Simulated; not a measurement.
# TiO₂: thermopower against doping

Anatase (TiO₂), tetragonal, space group I4₁/amd (No. 141), a = 3.770 Å and c = 9.555 Å. The bands were computed in the unnamed code with r²SCAN on 12 × 12 × 12 k-points. The curves assume rigid bands and one relaxation time τ for all carriers. The cell was relaxed with PBEsol.

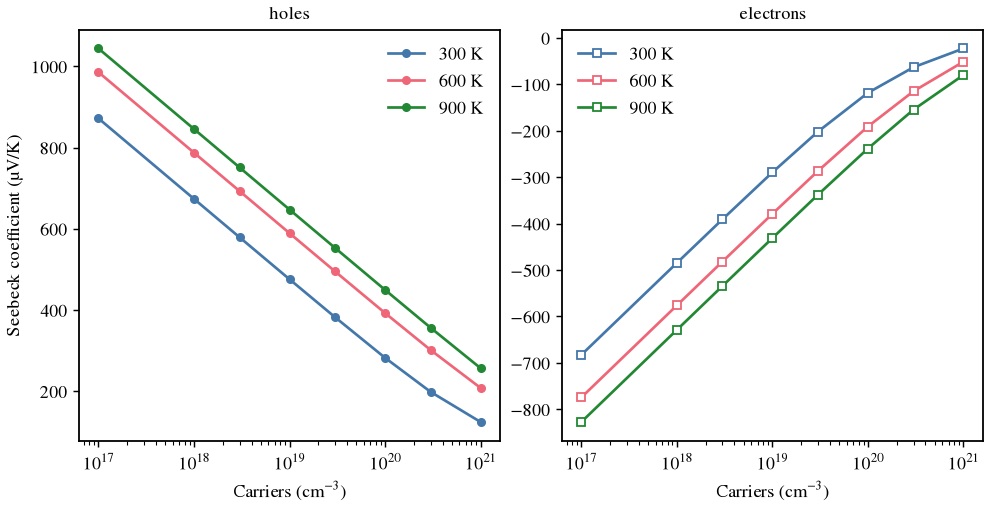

## Exercises

1. Which carriers give the larger |S| at 300 K and 10²⁰ cm⁻³?
2. What is S of holes at 10¹⁹ cm⁻³ and 300 K?
3. What does heating to 900 K do to it?
4. Why does |S| fall with doping?

## Answers

1. Holes: 282 µV/K against 118 µV/K.
2. About 476 µV/K.
3. |S| rises to 647 µV/K.
4. More carriers bring the Fermi level closer to the band of the holes or into it, so that each carries less energy relative to the Fermi level.

Measured cost of this study's runs, whether or not they are used above (unnamed code, r2SCAN, TiO2, 6 atoms, k-mesh 8×8×8, cutoff 600 eV), all on 4 threads of Arm Neoverse V2, shared host:

| run | dense mesh | runs | wall time |
| --- | --- | --- | --- |
| SCF | – | 1 | 5.5 s |
| SCF, dense-mesh levels and bands, from a saved state | 12×12×12 | 1 | 10 s |
| SCF and states at listed k-points, from a saved state | – | 3 | 3.8 to 9 s each |

Each time is that of one step. Some steps read the files of earlier runs, which need not all be listed here.
